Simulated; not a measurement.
# Infrared lines of BaS

BaS (space group Fm3̄m, No. 225), with a = 6.285 Å. The modes were computed with LDA by linear response (a plane-wave cutoff of 585 eV and 6 × 6 × 6 k-points). Each line is drawn with a width of 6 cm⁻¹, chosen for the plot; the lines are those of transverse modes, and the longitudinal ones of polar modes lie higher.

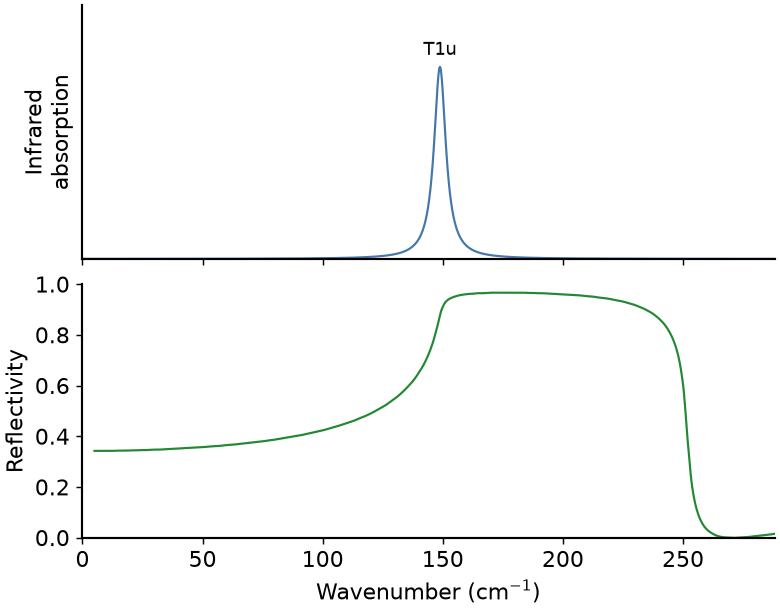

With two atoms in the primitive cell there are 3 optical modes. The two transverse ones lie at 148.8 cm⁻¹; the longitudinal one is lifted by its electric field. The crystal has a centre of inversion, so no mode shows in both spectra. The vibrations raise the dielectric constant from 5.11 (electrons alone) to 14.61. By the Lyddane–Sachs–Teller relation the longitudinal partner of the single infrared mode then lies at 252 cm⁻¹. More than 80 % of the light is reflected from about 145 to 245 cm⁻¹: the reststrahlen band. The reflectivity treats each mode as an oscillator whose damping is assumed to be 2 % of its frequency.

Cost of the run (DFPT phonons and Raman tensors, LDA, BaS, 2 atoms, k-mesh 6×6×6, cutoff 585 eV): 4 min of wall time on 2 threads of Arm Neoverse N1, shared host.
